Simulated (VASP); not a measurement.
## SiO2 (Quartz): NMR shieldings

Aim: NMR shielding tensors and field gradients of SiO2 (Quartz). The cell has space group P3_121. The start is a cell from a database of measured crystal structures.

Calculated with VASP 6.6.1; PBE; plane waves and PAW (Si, O), in the first sound run; inputs show where later runs differ.

### Step 1. The structure

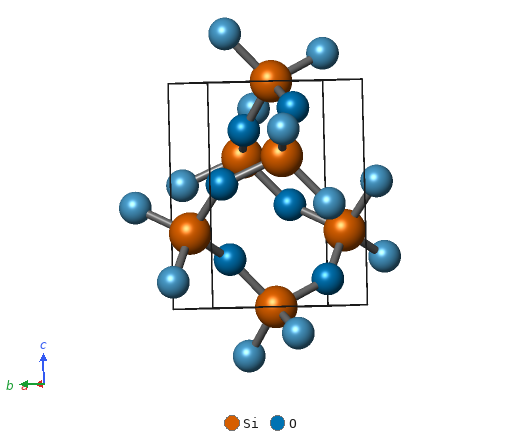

Start, viewed from a free direction; silicon orange, oxygen blue. Some periodic images of atoms are drawn too.

Coordinates:

```
Si O
1.0
     4.91580    0.00000    0.00000
    -2.45790    4.25721    0.00000
     0.00000    0.00000    5.40910
Si O
3 6
Direct
  0.46970 0.46970 0.00000
  0.00000 0.53030 0.66667
  0.53030 0.00000 0.33333
  0.85380 0.26800 0.45233
  0.73200 0.58580 0.78567
  0.41420 0.14620 0.11900
  0.26800 0.85380 0.54767
  0.58580 0.73200 0.21433
  0.14620 0.41420 0.88100
```

### Step 2. Ground state

A ground-state run shows first whether the cell has a gap, which the response steps need; its size sets how fine their mesh has to be.

Contents of INCAR:

```
SYSTEM = SiO2
PREC = Accurate
ENCUT = 520
EDIFF = 1E-07
NELM = 100
ISMEAR = 0
SIGMA = 0.01
LREAL = .FALSE.
ALGO = Normal
GGA = PE
NBANDS = 33
LORBIT = 11
LWAVE = .FALSE.
LCHARG = .FALSE.
KPAR = 4
```

Contents of POSCAR:

```
SiO2
1.0
    4.9158000000      0.0000000000      0.0000000000
   -2.4579000000      4.2572076799      0.0000000000
    0.0000000000      0.0000000000      5.4091000000
Si O
3 6
Direct
    0.4697000000      0.4697000000      0.0000000000
    0.0000000000      0.5303000000      0.6666666667
    0.5303000000      0.0000000000      0.3333333333
    0.8538000000      0.2680000000      0.4523333333
    0.7320000000      0.5858000000      0.7856666667
    0.4142000000      0.1462000000      0.1190000000
    0.2680000000      0.8538000000      0.5476666667
    0.5858000000      0.7320000000      0.2143333333
    0.1462000000      0.4142000000      0.8810000000
```

Contents of KPOINTS:

```
Automatic mesh
0
Gamma
5 5 4
0 0 0
```

Potentials, in the order of the species: Si and O (PBE family, release 64).

Launch:

```console
$ mpirun -np 4 vasp_std
```

The log of the run:

```text
[banner, memory and clock lines left out]
running    4 mpi-ranks, on    1 nodes
 distrk:  each k-point on    1 cores,    4 groups
 distr:  one band on    1 cores,    1 groups

 POSCAR found type information on POSCAR SiO
 POSCAR found :  2 types and       9 ions
 LDA part: xc-table for (Slater+PW92), standard interpolation
 POSCAR, INCAR and KPOINTS ok, starting setup
 FFT: planning ... GRIDC
 FFT: planning ... GRID_SOFT
 FFT: planning ... GRID
 WAVECAR not read
 entering main loop
       N       E                     dE             d eps       ncg     rms          rms(c)
DAV:   1     0.278960258704E+03    0.27896E+03   -0.25595E+04  1122   0.135E+03
DAV:   2    -0.622148262568E+02   -0.34118E+03   -0.32989E+03  1440   0.308E+02
DAV:   3    -0.804002524715E+02   -0.18185E+02   -0.18117E+02  1428   0.762E+01
DAV:   4    -0.805984576276E+02   -0.19821E+00   -0.19802E+00  1412   0.894E+00
DAV:   5    -0.806014426737E+02   -0.29850E-02   -0.29841E-02  1428   0.108E+00    0.257E+01
DAV:   6    -0.709980084221E+02    0.96034E+01   -0.36124E+01  1302   0.324E+01    0.122E+01
DAV:   7    -0.710074583951E+02   -0.94500E-02   -0.10194E+00  1428   0.500E+00    0.446E+00
DAV:   8    -0.710075788678E+02   -0.12047E-03   -0.51385E-02  1380   0.170E+00    0.166E+00
DAV:   9    -0.710194287006E+02   -0.11850E-01   -0.25945E-02  1332   0.114E+00    0.332E-01
DAV:  10    -0.710210304730E+02   -0.16018E-02   -0.30665E-03  1388   0.302E-01    0.942E-02
DAV:  11    -0.710210090925E+02    0.21380E-04   -0.73541E-04  1404   0.162E-01    0.158E-02
DAV:  12    -0.710210181460E+02   -0.90535E-05   -0.22398E-05  1420   0.283E-02    0.120E-02
DAV:  13    -0.710210206368E+02   -0.24908E-05   -0.73526E-06  1364   0.151E-02    0.425E-03
DAV:  14    -0.710210211680E+02   -0.53120E-06   -0.64071E-07  1420   0.442E-03    0.109E-03
DAV:  15    -0.710210211921E+02   -0.24148E-07   -0.29393E-08   988   0.996E-04
   1 F= -.71021021E+02 E0= -.71021021E+02  d E =-.351302E-33
```

Wall time 11 s (4 MPI ranks of Intel Xeon 6975P-C (Granite Rapids), shared host); peak memory 0.99 GiB; 43 s of CPU time.

Lines that name or quote the potential files are left out of all logs, and their timing lines are given in words.

Parts of OUTCAR (step 2):

```text
ion  position               nearest neighbor table
   1  0.470  0.470  0.000-   6 1.61   9 1.61   8 1.61   5 1.61   3 3.06   3 3.06   2 3.06   2 3.06

  LATTYP: Found a hexagonal cell.
 ALAT       =     4.9158000000
 C/A-ratio  =     1.1003498922

 Subroutine GETGRP returns: Found  6 space group operations
 (whereof  2 operations were pure point group operations)

The static configuration has the point symmetry C_2 .
 The point group associated with its full space group is D_3 .

 Found     17 irreducible k-points:

   k-points           NKPTS =     17   k-points in BZ     NKDIM =     17   number of bands    NBANDS=     33

   dimension x,y,z NGX =    40 NGY =   40 NGZ =   40
   dimension x,y,z NGXF=    80 NGYF=   80 NGZF=   80

   ENCUT  =  520.0 eV  38.22 Ry    6.18 a.u.   9.14  9.14 10.06*2*pi/ulx,y,z

   NELECT =      48.0000    total number of electrons

 k-points in reciprocal lattice and weights: Automatic mesh
   0.00000000  0.00000000  0.00000000       0.010
   0.20000000  0.00000000  0.00000000       0.060
   0.40000000 -0.00000000  0.00000000       0.060
   0.20000000  0.20000000  0.00000000       0.060
   0.40000000  0.20000000  0.00000000       0.060
   0.00000000  0.00000000  0.25000000       0.020
   0.20000000  0.00000000  0.25000000       0.060
   0.00000000  0.20000000  0.25000000       0.060
   0.40000000 -0.00000000  0.25000000       0.060
[...]
0.20000000  0.20000000  0.50000000       0.060
   0.40000000  0.20000000  0.50000000       0.060

 average (electrostatic) potential at core
       1 -86.4156       2 -86.4156       3 -86.4156       4 -72.3927       5 -72.3927
       6 -72.3927       7 -72.3927       8 -72.3927       9 -72.3927

 E-fermi :   1.1657

 k-point     1 :       0.0000    0.0000    0.0000
  band No.  band energies     occupation
    ...
     20       0.0964      2.00000
     21       0.0964      2.00000
     22       0.4088      2.00000
     23       0.7770      2.00000
     24       0.7770      2.00000
     25       7.0869      0.00000
     26      10.3930      0.00000
     27      10.3930      0.00000
     28      10.8528      0.00000
     29      10.8528      0.00000
    ...

 k-point     2 :       0.2000    0.0000    0.0000
  band No.  band energies     occupation
    ...
     20       0.0210      2.00000
     21       0.0951      2.00000
     22       0.2826      2.00000
     23       0.8419      2.00000
     24       0.8968      2.00000
     25       7.6810      0.00000
     26      10.3762      0.00000
     27      10.4448      0.00000
     28      10.9186      0.00000
     29      11.0622      0.00000
    ...

 k-point     3 :       0.4000   -0.0000    0.0000
  band No.  band energies     occupation
    ...
     20      -0.0141      2.00000
     21       0.0564      2.00000
     22       0.2879      2.00000
     23       0.8360      2.00000
     24       1.0375      2.00000
     25       8.9479      0.00000
     26      10.3033      0.00000
     27      10.6300      0.00000
     28      10.9722      0.00000
     29      11.5452      0.00000
    ...

  Total        5.0981773      5.0981773      5.1701343      0.0000000     -0.0000000      0.0000000
  in kB       72.1574984     72.1574984     73.1759474      0.0000000     -0.0000000      0.0000000
  external PRESSURE =      72.4969814 kB  Pullay stress =       0.0000000 kB

  energy-cutoff  :      520.00
  volume of cell :      113.20
      direct lattice vectors                 reciprocal lattice vectors
     4.915800000  0.000000000  0.000000000     0.203425689  0.117447876  0.000000000
    -2.457900000  4.257207680  0.000000000     0.000000000  0.234895752  0.000000000
     0.000000000  0.000000000  5.409100000     0.000000000  0.000000000  0.184873639

 POSITION                                       TOTAL-FORCE (eV/Angst)
 -----------------------------------------------------------------------------------
      1.15448      1.99961      0.00000         0.002736      0.004738      0.000000
     -1.30342      2.25760      3.60607         0.002736     -0.004738      0.000000
      2.60685      0.00000      1.80303        -0.005471     -0.000000      0.000000
      3.53839      1.14093      2.44672         0.337395     -0.014694     -0.173214
      2.15853      2.49387      4.24975        -0.155972      0.299540     -0.173214
      1.67678      0.62240      0.64368        -0.181423     -0.284845     -0.173214
     -0.78112      3.63480      2.96238        -0.181423      0.284845      0.173214
      1.08049      3.11628      1.15935         0.337395      0.014694      0.173214
     -0.29937      1.76334      4.76542        -0.155972     -0.299540      0.173214
 -----------------------------------------------------------------------------------
    total drift:                               -0.000002     -0.000004     -0.000000

  FREE ENERGIE OF THE ION-ELECTRON SYSTEM (eV)
  ---------------------------------------------------
  free  energy   TOTEN  =       -71.0210211921 eV

  energy  without entropy=      -71.0210211921  energy(sigma->0) =      -71.02102119

 total charge
# of ion       s       p       d       tot
------------------------------------------
    1        0.649   1.016   0.000   1.665
    2        0.649   1.016   0.000   1.665
    3        0.649   1.016   0.000   1.665
    4        1.551   3.711   0.000   5.261
    5        1.551   3.711   0.000   5.261
    6        1.551   3.711   0.000   5.261
    7        1.551   3.711   0.000   5.261
    8        1.551   3.711   0.000   5.261
    9        1.551   3.711   0.000   5.261
--------------------------------------------------
tot         11.251  25.313   0.000  36.564

[... 3 further parts left out ...]
```

The gap is read on the k-mesh alone, so it is an upper bound where the band edges lie off the mesh.

A gap read on the k-mesh alone can miss the band edges.

This step gave:

| Item | Value |
| --- | --- |
| free energy (TOTEN) | -71.0210 eV |
| Fermi energy | 1.166 eV |
| pressure | 7.250 GPa |
| gap on the k-mesh | 6.004 eV |
| least direct gap on the k-mesh | 6.310 eV |

The cell has a gap of 6.00 eV on this mesh and a pressure of +7.2 GPa, which holds the misfit of the given cell and coordinates with this functional, and any error of cutoff, mesh and data sets. Forces of up to 0.38 eV/Å remain in these settings.

(Continued in part 2 of 5.)

[Lines on the potential files, build, host, timing and source positions are cut from VASP's logs without a mark.]

[Logs are printed without paths, hosts, clocks, repeated set-up lines and the standing remarks that a program may print on its own settings, such as how far it seeks lower states.]

[Hosts, paths, dates, database ids (printed as entryN), source tags and the programs' standing remarks are cut or masked in the printed files.]
